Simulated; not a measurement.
## Charge state −1 of Mn_B in BP (F-43m)

Wanted: the geometry of Mn_B at charge −1 in BP (F-43m), and the states that it brings. We take a cell of 54 host atoms with 1 B taken out and 1 Mn put in.

Program: an electronic-structure code. Level of theory: plane-wave PAW DFT, r2SCAN; relaxation and single points of a defect supercell at fixed charge in a uniform background. Results are calculated unless marked as measured.

## 1. Set-up

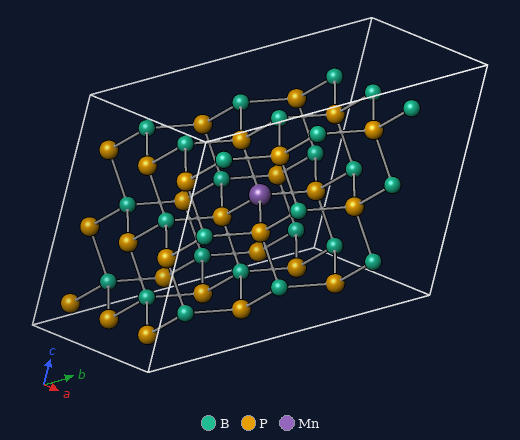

The cell as given, slightly off an axis (boron teal, phosphorus orange, manganese purple).

The cell holds 54 atoms: 26 B, 27 P and 1 Mn. Cell: a = 9.623 Å, b = 9.623 Å, c = 9.623 Å, α = 60.0°, β = 60.0°, γ = 60.0°. It derives from BP (space group F-43m). Nearest the centre at fractional (0.667, 0.333, 0.667): Mn47 at 0.00 Å, P22 at 1.96 Å, P40 at 1.96 Å, P24 at 1.96 Å, P28 at 1.96 Å, B41 at 3.21 Å, B35 at 3.21 Å, B29 at 3.21 Å. The cell carries charge −1.

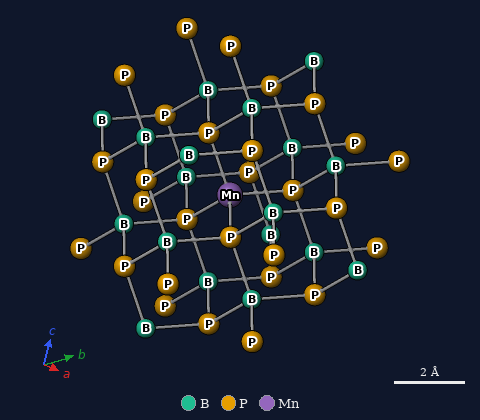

The atoms within 5 Å of the centre.

The host's dielectric constants go in as inputs: 9.31 for the electrons alone, 9.42 with the ions, computed on the host (DFPT, PBEsol, on the r2SCAN cell), and a cell off the functional's own equilibrium shifts the ionic part.

The cell's shortest repeat is 9.6 Å.

Spin is on, and the cell's moment is fixed at 5 μB.

## 2. Geometry, r2SCAN

Random displacements of about 0.05 Å break the site symmetry at the start, so that the relaxation can reach a distorted minimum if there is one. Forces are taken on a 2×2×2 shifted mesh. The cell holds 1 electron more than the neutral one, with a uniform background that keeps it neutral on the whole. The moment is locked at 5 μB to get this spin state; other moments, where tried, are runs of their own.

Contents of qm1_M5.relax/input.yaml:

```yaml
crystal:
  lattice:
    - [0.0, 6.80455623, 6.80455623]
    - [6.80455623, 0.0, 6.80455623]
    - [6.80455623, 6.80455623, 0.0]
  atoms:
    - { symbol: B, position: [0.0, 0.0, 0.0] }
    - { symbol: P, position: [0.25, 0.25, 0.25] }
    - { symbol: B, position: [0.0, 0.0, 0.33333333] }
    - { symbol: P, position: [0.25, 0.25, 0.58333333] }
    - { symbol: B, position: [0.0, 0.0, 0.66666667] }
    - { symbol: P, position: [0.25, 0.25, 0.91666667] }
    - { symbol: B, position: [0.0, 0.33333333, 0.0] }
    - { symbol: P, position: [0.25, 0.58333333, 0.25] }
    - { symbol: B, position: [0.0, 0.33333333, 0.33333333] }
    - { symbol: P, position: [0.25, 0.58333333, 0.58333333] }
    - { symbol: B, position: [0.0, 0.33333333, 0.66666667] }
    - { symbol: P, position: [0.25, 0.58333333, 0.91666667] }
    - { symbol: B, position: [0.0, 0.66666667, 0.0] }
    - { symbol: P, position: [0.25, 0.91666667, 0.25] }
    - { symbol: B, position: [0.0, 0.66666667, 0.33333333] }
    - { symbol: P, position: [0.25, 0.91666667, 0.58333333] }
    - { symbol: B, position: [0.0, 0.66666667, 0.66666667] }
    - { symbol: P, position: [0.25, 0.91666667, 0.91666667] }
    - { symbol: B, position: [0.33333333, 0.0, 0.0] }
    - { symbol: P, position: [0.58333333, 0.25, 0.25] }
    - { symbol: B, position: [0.33333333, 0.0, 0.33333333] }
    - { symbol: P, position: [0.58333333, 0.25, 0.58333333] }
    - { symbol: B, position: [0.33333333, 0.0, 0.66666667] }
    - { symbol: P, position: [0.58333333, 0.25, 0.91666667] }
    - { symbol: B, position: [0.33333333, 0.33333333, 0.0] }
    - { symbol: P, position: [0.58333333, 0.58333333, 0.25] }
    - { symbol: B, position: [0.33333333, 0.33333333, 0.33333333] }
    - { symbol: P, position: [0.58333333, 0.58333333, 0.58333333] }
    - { symbol: B, position: [0.33333333, 0.33333333, 0.66666667] }
    - { symbol: P, position: [0.58333333, 0.58333333, 0.91666667] }
    - { symbol: B, position: [0.33333333, 0.66666667, 0.0] }
    - { symbol: P, position: [0.58333333, 0.91666667, 0.25] }
    - { symbol: B, position: [0.33333333, 0.66666667, 0.33333333] }
    - { symbol: P, position: [0.58333333, 0.91666667, 0.58333333] }
    - { symbol: B, position: [0.33333333, 0.66666667, 0.66666667] }
    - { symbol: P, position: [0.58333333, 0.91666667, 0.91666667] }
    - { symbol: B, position: [0.66666667, 0.0, 0.0] }
    - { symbol: P, position: [0.91666667, 0.25, 0.25] }
    - { symbol: B, position: [0.66666667, 0.0, 0.33333333] }
    - { symbol: P, position: [0.91666667, 0.25, 0.58333333] }
    - { symbol: B, position: [0.66666667, 0.0, 0.66666667] }
    - { symbol: P, position: [0.91666667, 0.25, 0.91666667] }
    - { symbol: B, position: [0.66666667, 0.33333333, 0.0] }
    - { symbol: P, position: [0.91666667, 0.58333333, 0.25] }
    - { symbol: B, position: [0.66666667, 0.33333333, 0.33333333] }
    - { symbol: P, position: [0.91666667, 0.58333333, 0.58333333] }
    - { symbol: Mn, position: [0.66666667, 0.33333333, 0.66666667], spin: 5.0 }
    - { symbol: P, position: [0.91666667, 0.58333333, 0.91666667] }
    - { symbol: B, position: [0.66666667, 0.66666667, 0.0] }
    - { symbol: P, position: [0.91666667, 0.91666667, 0.25] }
    - { symbol: B, position: [0.66666667, 0.66666667, 0.33333333] }
    - { symbol: P, position: [0.91666667, 0.91666667, 0.58333333] }
    - { symbol: B, position: [0.66666667, 0.66666667, 0.66666667] }
    - { symbol: P, position: [0.91666667, 0.91666667, 0.91666667] }
  host:
    repeats: [3, 3, 3]
    atoms:
      - { symbol: B, position: [0.0, 0.0, 0.0] }
      - { symbol: P, position: [0.75, 0.75, 0.75] }
total_charge: -1
basis:
  ecutwfc: 500
  xc_grid: 2
hamiltonian:
  xc: r2scan
  pseudopotentials: { kind: paw, paw: { folder: soft_1 } }
kpoints:
  mp_grid: { grid: [2, 2, 2], shift: [0.5, 0.5, 0.5] }
magnetization:
  spin_polarized: true
  initial_magnetization: 5
  spin_locking: { lock_magnetization: hard }
scf:
  occupations: { method: fixed }
  max_iter: 80
output:
  forces: true
  charged_corrections:
    epsilon: 9.31
    static_epsilon: 9.42
    defect_position: [0.666667, 0.333333, 0.666667]
relax:
  f_tol: 0.02
  max_steps: 80
  random_displacement: { amplitude: 0.05, seed: 1779 }
checkpoint:
  write: "../qm1_M5.relax.run"
  compress: false
  write_wavefunctions: true
  write_every: 100000
```

Command:

```
> dft run input.yaml --threads 4 --pin off --max-ram 7536MiB --backend cpu --events-out ev --progress --plain --runs-dir out
```

Numbers of over 12 decimals in the logs are rounded to 6 here.

What it wrote:

```text
[... repeated set-up lines and file paths are left out, and long positions are rounded to six places ...]
Warning: This run holds its total moment fixed (magnetization.spin_locking.lock_magnetization: hard) and mixes its density by anderson or broyden (scf.mixing.algorithm, typed or taken by auto). [...]
Engine: dft, aarch64-unknown-linux-gnu
Pseudopotentials: kind: paw
Pseudopotential: B, paw, valence charge 3, recommended cutoff 500 eV (meta_gga), soft_1/B.paw
Pseudopotential: P, paw, valence charge 5, recommended cutoff 500 eV (meta_gga), soft_1/P.paw
Pseudopotential: Mn, paw, valence charge 15, recommended cutoff 500 eV (meta_gga), soft_1/Mn.paw
Functional definition: r2SCAN
  parameter k0 = 0.174
  parameter k1 = 0.065
  parameter a1 = 4.9479
  exchange = r2scan_x(k0 = k0, k1 = k1, a1 = a1)
  correlation = r2scan_c
Crystal: 54 atoms, lattice volume = 630.129 Å³
Basis set: ecut = 500 eV, 16049 PW (Γ), exchange–correlation on 144×144×144 points (8 copies of the dense FFT grid, shifted against one another)
Bands: 171, of which v1, the nominal top of the filled ones, is band 115 counted from 1 (114 counted from 0)
Symmetry: 1 space group operations
k-points: 4 of 8 (time reversal used)
Non-local potential: B, projectors of the file, l = 0: 2, l = 1: 2, l = 2: 1
Non-local potential: P, projectors of the file, l = 0: 2, l = 1: 2, l = 2: 1
Non-local potential: Mn, projectors of the file, l = 0: 3, l = 1: 2, l = 2: 3, l = 3: 1
PAW form: soft (Blöchl's): semilocal exchange-correlation on the pseudo side does not see the compensation charge
PAW frozen core: B, regenerated for the run's functional (the file was generated under x = pbe(κ = 0.804, μ = 0.219515), c = pbe(β = 0.066725))
PAW frozen core: P, regenerated for the run's functional (the file was generated under x = pbe(κ = 0.804, μ = 0.219515), c = pbe(β = 0.066725))
PAW frozen core: Mn, regenerated for the run's functional (the file was generated under x = pbe(κ = 0.804, μ = 0.219515), c = pbe(β = 0.066725))
PAW one-centre angular grid: B, 302 points (default); XC on 223 of its mesh's 2233 points in the sphere
PAW one-centre angular grid: P, 302 points (default); XC on 160 Gauss nodes
PAW one-centre angular grid: Mn, 590 points (default); XC on 160 Gauss nodes
Initial density: superposition of atomic densities (chi_scale 0.1, normalization cell, long waves kept (reshape's long-wave potential 0.16 eV rms))
Starting moments: Σ|m| = 5 μB on 1 of 54 sites
Initial wavefunctions: pseudopotential atomic-orbital guess
Functional: x = r2scan, c = r2scan; τ floored in thin density (d = 2e-4 eV/Å³)
SCF iter   1: F=—  HF=-28495.747003 eV  |F-HF|=—  |Δ(HF+E_count)|=         —  Δρ=1.02e-1 (↑4.23e-2 ↓1.02e-1)  dr2=1.52e2  dr2_τ=1.88e0  dr2_m=1.30e1  M=5.000 μB ∫|m|=5.001 μB  β_m=1.20  ethr=3.10e-3  ⟨swp⟩=6.1  Hψ=5209  notcnv=0  defer=394
preconditioner: auto → Resta (q_TF=auto, 2.305 Å⁻¹)  ε∞=4.7  [insulator: Δε(μ)=0.046 eV  Ē_g=11.469 eV  n_scr=136 (ndim 8)  ℏωp=22.0 eV  f_vac=0.000  ε∞_Penn≈4.7]
spin=Collinear: Resta preconditioning applied to the charge; magnetization (m = ρ↑ − ρ↓) channel mixes plain (no charge-response kernel on spin).
SCF iter   2: F=—  HF=-28482.734372 eV  |F-HF|=—  |Δ(HF+E_count)|=    1.30e1  Δρ=5.96e-2 (↑3.58e-2 ↓5.96e-2)  dr2=4.85e1  dr2_τ=4.07e-1  dr2_m=1.80e0  M=5.000 μB ∫|m|=5.072 μB  β_m=1.20  ethr=3.10e-3  ⟨swp⟩=5.1  Hψ=3022  notcnv=0  defer=419  κ⁻¹=1.0e0(r=1)
SCF iter   3: F=—  HF=-28481.618623 eV  |F-HF|=—  |Δ(HF+E_count)|=    1.12e0  Δρ=2.73e-2 (↑2.56e-2 ↓2.73e-2)  dr2=1.47e1  dr2_τ=5.86e-2  dr2_m=7.55e-1  M=5.000 μB ∫|m|=5.200 μB  β_m=1.20  ethr=3.10e-3  ⟨swp⟩=3.2  Hψ=2429  notcnv=0  defer=420  κ⁻¹=2.0e-2(r=2)
SCF iter   4: F=—  HF=-28479.367705 eV  |F-HF|=—  |Δ(HF+E_count)|=    2.25e0  Δρ=2.03e-2 (↑1.70e-2 ↓2.03e-2)  dr2=3.57e0  dr2_τ=2.91e-2  dr2_m=1.22e0  M=5.000 μB ∫|m|=5.231 μB  β_m=1.20  ethr=3.10e-3  ⟨swp⟩=2.0  Hψ=2162  notcnv=0  defer=422  κ⁻¹=1.7e-2(r=3)
SCF iter   5: F=—  HF=-28479.982432 eV  |F-HF|=—  |Δ(HF+E_count)|=   6.15e-1  Δρ=1.11e-2 (↑7.12e-3 ↓1.11e-2)  dr2=9.65e-1  dr2_τ=1.06e-2  dr2_m=2.92e-1  M=5.000 μB ∫|m|=5.222 μB  β_m=1.20  ethr=1.56e-3  ⟨swp⟩=3.0  Hψ=1923  notcnv=0  defer=431  κ⁻¹=9.4e-4(r=4)
SCF iter   6: F=—  HF=-28480.035031 eV  |F-HF|=—  |Δ(HF+E_count)|=   5.26e-2  Δρ=6.70e-3 (↑2.98e-3 ↓6.70e-3)  dr2=2.80e-1  dr2_τ=2.44e-3  dr2_m=9.70e-2  M=5.000 μB ∫|m|=5.137 μB  β_m=1.20  ethr=4.21e-4  ⟨swp⟩=2.5  Hψ=1987  notcnv=0  defer=434  κ⁻¹=1.5e-4(r=5)
SCF iter   7: F=—  HF=-28480.156744 eV  |F-HF|=—  |Δ(HF+E_count)|=   1.22e-1  Δρ=1.06e-3 (↑8.91e-4 ↓1.06e-3)  dr2=1.56e-2  dr2_τ=4.14e-4  dr2_m=1.26e-3  M=5.000 μB ∫|m|=5.136 μB  β_m=1.20  ethr=1.22e-4  ⟨swp⟩=2.1  Hψ=2315  notcnv=0  defer=436  κ⁻¹=6.0e-5(r=6)
SCF iter   8: F=—  HF=-28480.164854 eV  |F-HF|=—  |Δ(HF+E_count)|=   8.11e-3  Δρ=5.60e-4 (↑5.24e-4 ↓5.60e-4)  dr2=3.25e-3  dr2_τ=1.07e-4  dr2_m=2.57e-4  M=5.000 μB ∫|m|=5.142 μB  β_m=1.20  ethr=6.80e-6  ⟨swp⟩=2.5  Hψ=1919  notcnv=0  defer=436  κ⁻¹=5.1e-6(r=7)
SCF iter   9: F=—  HF=-28480.165885 eV  |F-HF|=—  |Δ(HF+E_count)|=   1.03e-3  Δρ=3.08e-4 (↑2.82e-4 ↓3.08e-4)  dr2=1.04e-3  dr2_τ=2.89e-5  dr2_m=4.39e-5  M=5.000 μB ∫|m|=5.148 μB  β_m=1.20  ethr=1.42e-6  ⟨swp⟩=3.0  Hψ=2029  notcnv=0  defer=436  κ⁻¹=1.3e-6(r=8)
SCF iter  10: F=—  HF=-28480.166587 eV  |F-HF|=—  |Δ(HF+E_count)|=   7.02e-4  Δρ=6.48e-5 (↑6.48e-5 ↓5.37e-5)  dr2=7.18e-5  dr2_τ=4.37e-7  dr2_m=5.95e-6  M=5.000 μB ∫|m|=5.148 μB  β_m=1.20  ethr=4.54e-7  ⟨swp⟩=2.9  Hψ=1873  notcnv=0  defer=436  κ⁻¹=9.2e-7(r=8)
SCF iter  11: F=—  HF=-28480.166608 eV  |F-HF|=—  |Δ(HF+E_count)|=   2.05e-5  Δρ=2.55e-5 (↑2.55e-5 ↓2.16e-5)  dr2=1.63e-5  dr2_τ=1.86e-7  dr2_m=3.06e-7  M=5.000 μB ∫|m|=5.146 μB  β_m=1.20  ethr=3.14e-8  ⟨swp⟩=2.5  Hψ=1907  notcnv=0  defer=436  κ⁻¹=1.0e-6(r=8)
SCF iter  12: F=-28480.166603 eV  HF=-28480.166603 eV  |F-HF|=3.01e-8  |Δ(HF+E_count)|=   4.89e-6  Δρ=9.55e-6 (↑9.55e-6 ↓8.57e-6)  dr2=1.35e-6  dr2_τ=5.62e-8  dr2_m=1.27e-7  M=5.000 μB ∫|m|=5.145 μB  ethr=4.37e-9  ⟨swp⟩=4.5  Hψ=3640  notcnv=0
SCF 1 converged in 12 iterations: F = -28480.166603 eV  dr2 = 1.35e-6
  greatest PAW one-centre occupation: 1.002 electrons in one spin orbital (limit 2), on the Mn atom at site 46 (counted from 0), in its partial waves of l = 1
relax step   1: F+E_penalty+E_count = -28480.16660267 eV  Δ(F+E_penalty+E_count) = +0.000e0 eV  max|allowed force component| = 5.073e0 eV/Å  Δτ_max = 0.0000 Å  (12 SCF iters, dr2 threshold 1.00e-5 eV, accepted)
[... the SCF cycles and remarks between the steps are left out from here to the last step ...]
[...]
SCF iter   3: F=—  HF=-28483.912461 eV  |F-HF|=—  |Δ(HF+E_count)|=   5.08e-5  Δρ=1.76e-4 (↑1.69e-4 ↓1.76e-4)  dr2=5.67e-4  dr2_τ=3.01e-6  dr2_m=1.69e-6  M=5.000 μB ∫|m|=5.129 μB  β_m=1.20  ethr=5.01e-7  ⟨swp⟩=2.0  Hψ=1011  notcnv=0  defer=436  κ⁻¹=3.0e-2(r=2)
SCF iter   4: F=—  HF=-28483.912434 eV  |F-HF|=—  |Δ(HF+E_count)|=   2.75e-5  Δρ=5.56e-5 (↑5.53e-5 ↓5.56e-5)  dr2=3.94e-5  dr2_τ=3.67e-7  dr2_m=7.64e-7  M=5.000 μB ∫|m|=5.129 μB  β_m=1.20  ethr=2.48e-7  ⟨swp⟩=2.0  Hψ=1890  notcnv=0  defer=435  κ⁻¹=7.0e-3(r=3)
SCF iter   5: F=—  HF=-28483.912227 eV  |F-HF|=—  |Δ(HF+E_count)|=   2.07e-4  Δρ=3.00e-5 (↑2.95e-5 ↓3.00e-5)  dr2=1.39e-5  dr2_τ=6.32e-8  dr2_m=1.19e-8  M=5.000 μB ∫|m|=5.129 μB  β_m=1.20  ethr=1.72e-8  ⟨swp⟩=2.6  Hψ=1759  notcnv=0  defer=435  κ⁻¹=6.0e-4(r=4)
SCF iter   6: F=—  HF=-28483.912231 eV  |F-HF|=—  |Δ(HF+E_count)|=   3.87e-6  Δρ=8.06e-6 (↑8.06e-6 ↓7.55e-6)  dr2=1.04e-6  dr2_τ=9.22e-9  dr2_m=2.01e-8  M=5.000 μB ∫|m|=5.129 μB  β_m=1.20  ethr=6.06e-9  ⟨swp⟩=2.0  Hψ=1878  notcnv=0  defer=435  κ⁻¹=9.3e-5(r=5)
SCF iter   7: F=—  HF=-28483.912231 eV  |F-HF|=—  |Δ(HF+E_count)|=   4.10e-7  Δρ=3.55e-6 (↑3.55e-6 ↓3.44e-6)  dr2=2.58e-7  dr2_τ=1.27e-9  dr2_m=1.19e-9  M=5.000 μB ∫|m|=5.129 μB  β_m=1.20  ethr=4.55e-10  ⟨swp⟩=2.2  Hψ=1891  notcnv=0  defer=435  κ⁻¹=2.6e-5(r=6)
SCF iter   8: F=-28483.912232 eV  HF=-28483.912231 eV  |F-HF|=1.36e-8  |Δ(HF+E_count)|=   7.29e-8  Δρ=1.83e-6 (↑1.82e-6 ↓1.83e-6)  dr2=6.99e-8  dr2_τ=4.91e-10  dr2_m=5.29e-10  M=5.000 μB ∫|m|=5.129 μB  ethr=4.37e-11  ⟨swp⟩=4.8  Hψ=3634  notcnv=0
SCF 4 converged in 8 iterations: F = -28483.912232 eV  dr2 = 6.99e-8
relax step   4: F+E_penalty+E_count = -28483.91223150 eV  Δ(F+E_penalty+E_count) = -3.740e-3 eV  max|allowed force component| = 1.459e-2 eV/Å  Δτ_max = 0.0113 Å  (8 SCF iters, accepted)
NSCF: frozen V_eff on 4 k-points
the band table was solved once a step of the walk had ended and its energy, with any forces and stress, was formed, with the checks that follow a solve (8048 applications of the Hamiltonian). They found nothing against the state; [...]
iter 1 solved again at ethr=3.05e-11 eV; its pass at ethr=3.10e-3 eV (dr2=6.98e-8 eV) is discarded
SCF iter   1: F=—  HF=-28483.912231 eV  |F-HF|=—  |Δ(HF+E_count)|=         —  Δρ=1.82e-6 (↑1.82e-6 ↓1.82e-6)  dr2=6.98e-8  dr2_τ=4.91e-10  dr2_m=5.29e-10  M=5.000 μB ∫|m|=5.129 μB  β_m=1.20  ethr=3.05e-11  ⟨swp⟩=1.0  Hψ=3808  notcnv=0
SCF iter   2: F=-28483.912232 eV  HF=-28483.912232 eV  |F-HF|=1.35e-8  |Δ(HF+E_count)|=   1.39e-8  Δρ=1.34e-6 (↑1.33e-6 ↓1.34e-6)  dr2=3.47e-8  dr2_τ=2.03e-10  dr2_m=3.30e-11  M=5.000 μB ∫|m|=5.129 μB  ethr=3.05e-11  ⟨swp⟩=3.1  Hψ=2954  notcnv=0
SCF 5 converged in 2 iterations: F = -28483.912232 eV  dr2 = 3.47e-8
NSCF: frozen V_eff on 4 k-points
the band table was solved once a step of the walk had ended and its energy, with any forces and stress, was formed, with the checks that follow a solve (5059 applications of the Hamiltonian). They found nothing against the state; [...]
SCF converged after 2 iterations
Stability not checked: this state was not tested for a lower state beside it, because the mixer in use, unlike msr1, does not test its closes by its own steps (another_mixer; see scf.mixing.algorithm and scf.lower_state_search)
Magnetization: 5.0000 μB (117.0000 up, 112.0000 down)
Absolute magnetization: 5.1307 μB (∫|ρ↑−ρ↓|, with the PAW one-centre terms)
Spin contamination: 0.0480 ħ² per cell (⟨S²⟩ above its minimum at these occupations)
Per-site moments (μB) at R_I (Å): [(0.000146561, 0.810377), (0.011815, 0.792838), (3.240637020871373e-5, 0.810479), [... 51 left out ...]
Free energy (F): -28483.912232 eV
Harris-Foulkes:  -28483.912232 eV  (|F-HF|=1.35e-8)
Internal energy: -28483.912232 eV  (E = F + TS)
E sigma→0 (E₀):  -28483.912232 eV
Fermi energy:    10.680436 (↑ 10.680436, ↓ 9.212580) eV
--- Per-component energies (eV) ---
  E_band       = 233.241836
  E_kinetic    = 3569.344765
  E_local      = -5013.051643  (includes V_loc(G=0)·N_el)
  E_nonlocal   = 1512.171887
  E_hartree    = 1874.160834
  E_xc         = -2831.484887
  E_vxc        = -3081.902720  (∫ρ·V_xc dr)
  E_paw        = -18695.392184  (= ΣΔE_a)
  E_vpaw       = -645.791640  (= ΣTr[D̂ρ^β])
  E_aug_tail   = 0.000085  (compensation charges beyond the density's cutoff)
  E_vtau       = 144.150753  (kinetic-family band-sum trace: ∫τ·v_τ [+ j·A + Jᵃ·Aᵃ] dr)
  E_ewald      = -8896.445809
  E_core_change = -3.215281  (= ΣΔE_core)
  E_smearing   = -0.000000  (= −TS)
  E_closure    = 0.000000  (closes the sum)
  E_deformation_potential = -16.566252  (in the stress; not in F)
  Σ components = -28483.912232   (vs F -28483.912232, Δ=0.00e0)
--- Forces (eV/Å), atoms counted from 1 ---
  atom   1  B      0.00520822    -0.00102825    -0.00042366
  atom   2  P      0.00136814    -0.00099295    -0.00109081
  [... 19 atoms left out ...]
  atom  22  P      0.00223608    -0.00111189    -0.00092039
  [... 1 atom left out ...]
  atom  24  P      0.00818030    -0.00305399    -0.00301249
  atom  25  B      0.00050079     0.00099933    -0.00499703
  [... 2 atoms left out ...]
  atom  28  P      0.00177815     0.00052072     0.00445005
  atom  29  B     -0.00205628     0.00898353     0.01041020
  [... 5 atoms left out ...]
  atom  35  B      0.00890227    -0.00868502     0.00028157
  [... 4 atoms left out ...]
  atom  40  P      0.00528100     0.00496725     0.00544806
  atom  41  B      0.01075461    -0.00738888     0.00506660
  [... 3 atoms left out ...]
  atom  45  B      0.00558612     0.00851725    -0.00172556
  [... 1 atom left out ...]
  atom  47  Mn    -0.01116024    -0.00628529    -0.00693190
  [... 7 atoms left out ...]
  max |Σ_I F_I| component: 4.22e-3 eV/Å
--- Charged-cell corrections in eV (Makov–Payne, q = -1.000 e, ε = 9.420) ---
  F (periodic)     = -28483.912232  (uncorrected; the corrections below are reported, never added to it)
  E_corr1          = +0.257494  (monopole, q²α_M/2εL)
  F Makov-Payne    = -28483.654737  (F + E_corr1; no measured alignment; for a localised charge, not one spread in a band: unchecked)
  no potential alignment in this run, which stands beside a crystal: run the host's input off dft write-host-input, and read the two finished runs by dft place-levels (neither reads a slab, a wire or a sheet, whose cell leaves a vacuum)
--- Band table (eV; the first three rows and the last of 8) ---
  k-point 0 ↑: bands = ["-73.9837", "-41.5196", "-41.5169", "-41.5167", [... 163 left out ...] "15.9192", "16.0849", "16.0855", "16.1318"]
  k-point 1 ↑: bands = ["-73.9837", "-41.5196", "-41.5169", "-41.5167", [... 163 left out ...] "15.8850", "16.0350", "16.0662", "16.0722"]
  [... further k-points left out ...]
--- Relaxed structure (4 steps of the walk, 4 accepted, 0 SCFs on fresh bases) ---
  F+E_penalty+E_count = -28483.91223150 eV   max|allowed force component| = 1.459e-2 eV/Å
  atoms:
    - { symbol: B, position: [-0.000589, -0.000632, 0.001586] }
    - { symbol: P, position: [0.248293, 0.250507, 0.250412] }
    [... 19 atoms left out ...]
    - { symbol: P, position: [0.573590, 0.240239, 0.575839] }
    [... 1 atom left out ...]
    - { symbol: P, position: [0.573826, 0.240335, 0.945373] }
    - { symbol: B, position: [0.329883, 0.332106, 0.005792] }
    [... 2 atoms left out ...]
    - { symbol: P, position: [0.573707, 0.609789, 0.575964] }
    - { symbol: B, position: [0.329838, 0.331969, 0.667539] }
    [... 5 atoms left out ...]
    - { symbol: B, position: [0.329854, 0.670256, 0.667638] }
    [... 4 atoms left out ...]
    - { symbol: P, position: [0.943175, 0.240292, 0.575894] }
    - { symbol: B, position: [0.665341, -0.003494, 0.667539] }
    [... 3 atoms left out ...]
    - { symbol: B, position: [0.665324, 0.331955, 0.332118] }
    [... 1 atom left out ...]
    - { symbol: Mn, position: [0.665944, 0.332601, 0.668171] }
    [... 7 atoms left out ...]
```

Wall time 5.8 min (4 threads of Arm Neoverse V1, shared host); peak memory 3.7 GiB; 22 min of CPU time.

(Continued in part 2 of 2.)

[Logs are printed without paths, hosts, clocks, repeated set-up lines and the standing remarks that a program may print on its own settings, such as how far it seeks lower states.]

[Hosts, paths, dates, database ids (printed as entryN), source tags and the programs' standing remarks are cut or masked in the printed files.]

[A defect's name tells the site on which it was built; relaxed atoms can leave that site.]

[For some hosts the program warned that the k-mesh of the response run may be too coarse for force constants and the static dielectric constant; such warnings are not shown here.]
